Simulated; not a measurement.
LaNiC₂

Input file:

```
crystal:
  lattice:
    - [3.99680262, 0.0, 0.0]
    - [0.0, 2.26940313, 3.0597332]
    - [0.0, -2.26940313, 3.0597332]
  atoms:
    - { symbol: La, position: [0.0, 0.00053969, 0.00053969] }
    - { symbol: Ni, position: [0.5, 0.61157844, 0.61157844], spin: 0.1 }
    - { symbol: C, position: [0.5, 0.45107842, 0.15180245] }
    - { symbol: C, position: [0.5, 0.15180245, 0.45107842] }
magnetization:
  spin_polarized: true
  initial_magnetization: 0.1
  spin_locking: { lock_magnetization: hard }
kpoints:
  mp_grid: { grid: [7, 8, 8] }
scf:
  occupations: { method: fermi_dirac, width: 0.03 }
  lower_state_search: "off"
hamiltonian:
  xc: pbesol
  pseudopotentials: { kind: paw }
output:
  forces: true
  stress: true
  eigenvalues: true
  write_density: true
  write_potential: true
  elf: true
  volumetric_format: npy
```

Command:

```sh
dft run input.yaml --threads 2 --pin off --max-ram 6144MiB --backend cpu --events-out ev --progress --plain --runs-dir out
```

Below, planes, directions and counts refer to the conventional cell (a = 4.00 Å, b = 4.54 Å, c = 6.12 Å, α = 90.00°, β = 90.00°, γ = 90.00°).

Space group Amm2; a structure from a database of computed crystals, not necessarily the ambient phase; computed pressure about −4 GPa in this cell; spin-polarised.

Level of theory: DFT, PBEsol, PAW with the program's default frozen-core files, scalar-relativistic.

What can the converged valence pseudo-density and electron localisation function tell about the bonding?

Answer. C–C (1.36 Å): the density is about 2.2 e/Å³ at the midpoint; the ELF peaks at about 0.90 between the atoms.
Ni–C (1.97 Å): ρ at the midpoint is about 0.7 e/Å³; the ELF peaks at about 0.85 in the valence shell of C, 0.6 Å from its nucleus, and is about 0.30 at the midpoint.
Ni–C (2.02 Å): ρ at the midpoint is about 0.65 e/Å³; the ELF peaks at about 0.70 in the valence shell of C, 0.7 Å from its nucleus, and is about 0.30 at the midpoint.

Metal or insulator at this level of theory?

Answer. It is metallic or semimetallic at this level of theory: no gap opens.

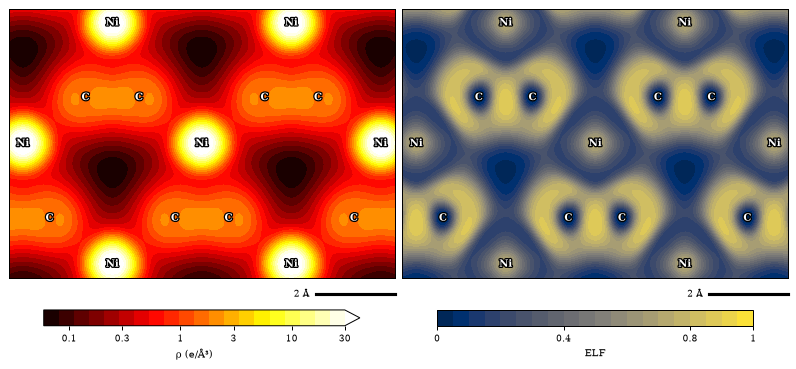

Computed valence pseudo-density and electron localisation function on the (100) plane of the conventional cell, in this order. 

In a PAW calculation such maps are meaningful between the atoms, not at the nuclei.

Timing: the run behind this (4 atoms in its input) took 25 s of wall time on 2 threads of Arm Neoverse V2, with a peak memory of 0.51 GiB. The host was shared with other jobs. The program was a development build.
